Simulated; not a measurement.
# Charge states of O_i in Li₃VO₄

An O interstitial, placed in a void with 7 neighbours (O_i) in Li₃VO₄ (Pmn2₁), in a supercell of 64 atoms. The total energies were computed with PBEsol. Formation energies are given with chemical potentials of the pure elements. For O this is the O-rich limit, where the defect costs the least; other conditions shift all charge states alike. Each straight piece belongs to one charge state, whose charge is the slope; dots mark the transition levels.

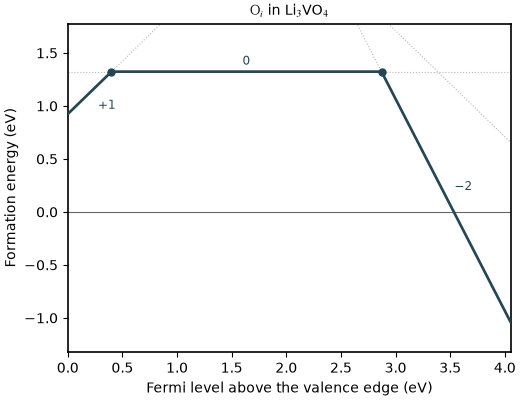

## Read from the plot

1. Which charge state is the lowest with the Fermi level 1.6 eV above the valence edge, and what does the defect cost there?
2. Where is the level ε(0/−2)?
3. Does it act as a donor or an acceptor when the Fermi level is in the middle of the gap?

## Answers

1. 0, at 1.32 eV.
2. 2.87 eV above the valence edge, which is 1.18 eV below the conduction edge.
3. Neither: it is neutral there.

Where a line runs below zero the crystal would take up the defect until the Fermi level has moved. Charge states from +1 to −2 were run. Only this site was run; in some charge states another one may be lower. Charged states carry corrections for the periodic images and the potential's zero, of up to 0.58 eV. The gap of 4.05 eV is that of PBEsol, which is as a rule too small; with a hybrid functional levels can move by an eV or more too. Whether Li₃VO₄ takes this structure at room conditions isn't tested here.

Wall times in the study that this comes from, which may hold more runs than are used here, all on 4 threads of Arm Neoverse V1, shared host:

| run | level | formula | atoms | charge | k-mesh | cutoff | runs | wall time |
| --- | --- | --- | --- | --- | --- | --- | --- | --- |
| relaxation of atoms | PBEsol | Li24V8O33 | 65 | -2 to 0 | 1×1×1 | 420 eV | 2 | 85 s to 3.3 min each |
| relaxation of atoms | PBEsol, spin-polarised | Li24V8O33 | 65 | -2 to +1 | 1×1×1 | 420 eV | 4 | 2.6 to 6.6 min each |
| relaxation of atoms | PBEsol | Li3VO4 | 64 | 0 | 1×1×1 | 420 eV | 1 | 25 s |
| SCF and bands | PBEsol | Li3VO4 | 16 | 0 | 5×5×6 | 420 eV | 2 | 62 to 64 s each |
| SCF, from a saved state | PBEsol | Li24V8O33 | 65 | -2 to 0 | 2×2×2 | 420 eV | 6 | 47 to 76 s each |
| SCF and fields at the nuclei, from a saved state | PBEsol, spin-polarised | Li24V8O33 | 65 | -2 to +1 | 2×2×2 | 420 eV | 4 | 1.8 to 3.1 min each |
| SCF | PBEsol | Li3VO4 | 64 | 0 | 2×2×2 | 420 eV | 1 | 73 s |
| place-levels (post-processing) | PBEsol | Li24V8O33 | 65 | 0 | – | – | 1 | 0.7 s |

Each time is that of one step. Some steps read the files of earlier runs, which need not all be listed here.
